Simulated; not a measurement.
## Single-point calculation, with input and output: CH4AlLiO

- system: CH4AlLiO
- method: RKS r2SCAN-D4/def2-TZVPP

The geometry is a minimum found at another level. The geometry comes from this level: PBE0-D4/def2-TZVP.

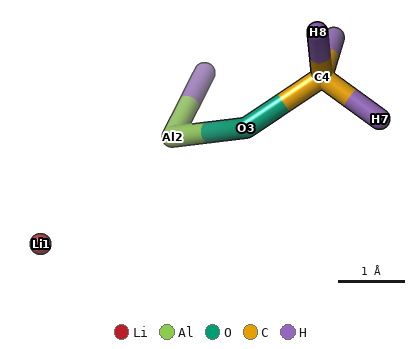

The structure (stick view, seen at a tilt; atoms are numbered from 1 in the order of the input). Sticks mark near contacts. Bond lengths as drawn: Al–H 1.63 Å, Al–O 1.72 Å, C–H 1.10 Å and C–O 1.39 Å.

## Input
```yaml
crystal:
  periodic: [false, false, false]
  atoms:
    - {symbol: Li, position_ang: [-1.316258, 0.812087, -3.550950]}
    - {symbol: Al, position_ang: [0.092460, 0.701249, -1.340428]}
    - {symbol: O, position_ang: [-0.533877, -0.312602, -0.097433]}
    - {symbol: C, position_ang: [-0.030926, -0.581586, 1.175143]}
    - {symbol: H, position_ang: [1.474811, 1.372758, -0.802802]}
    - {symbol: H, position_ang: [0.905623, -0.042588, 1.377986]}
    - {symbol: H, position_ang: [0.166134, -1.654657, 1.293083]}
    - {symbol: H, position_ang: [-0.757977, -0.294651, 1.945401]}
basis:
  gaussian: {orbitals: def2-TZVPP}
hamiltonian: {xc: r2scan, dispersion: d4}
```

Launch command:
```bash
dft run in.yaml --threads 2 --pin off --events-out ev --progress --plain --max-ram 4352MiB
```

## Log
```
Functional definition: r2SCAN
  name "r2SCAN"
  cite "Furness, Kaplan, Ning, Perdew & Sun, J. Phys. Chem. Lett. 11, 8208 (2020) doi:10.1021/acs.jpclett.0c02405"
  cite "Furness, Kaplan, Ning, Perdew & Sun, J. Phys. Chem. Lett. 11, 9248 (2020) doi:10.1021/acs.jpclett.0c03077"
  parent r2scan
  parameter k0 = 0.174
  parameter k1 = 0.065
  parameter a1 = 4.9479
  exchange = r2scan_x(k0 = k0, k1 = k1, a1 = a1)
  correlation = r2scan_c
981 factors; their error is unknown
mean field evaluation 1: about -9941.4416 eV, gradient 6.3e1 eV
mean field evaluation 2: about -9788.9974 eV, gradient 1.9e2 eV
mean field evaluation 4: about -9949.3871 eV, gradient 1.8e1 eV
mean field evaluation 8: about -9950.0377 eV, gradient 2.5e-1 eV
mean field evaluation 16: about -9950.0218 eV, gradient 1.6e-4 eV
mean field -9950.02180611 eV, -365.6565570074 hartree, gradient 4.1e-5 eV, S^2 0.000000; 0 other end points of the search recorded, 0 dependent functions left out
reference -9950.02182543 eV, -365.6565577177 hartree; 17, 17 occupied and 162, 162 virtual orbitals, 981 factors
Total energy: -9950.05023154 eV, -365.6576016228 hartree
```

## Summary

```tsv
quantity	value
outcome	converged
total energy	−9950.0502 eV
mean-field energy	−9950.0218 eV
dispersion energy	−0.0284 eV
SCF solution under orbital rotations	stable
hardware	2 threads of Intel Xeon @ 2.90GHz, 15 GiB of memory available, shared host
wall time	3 s (CPU time 5.5 s)
peak memory	0.21 GiB
```
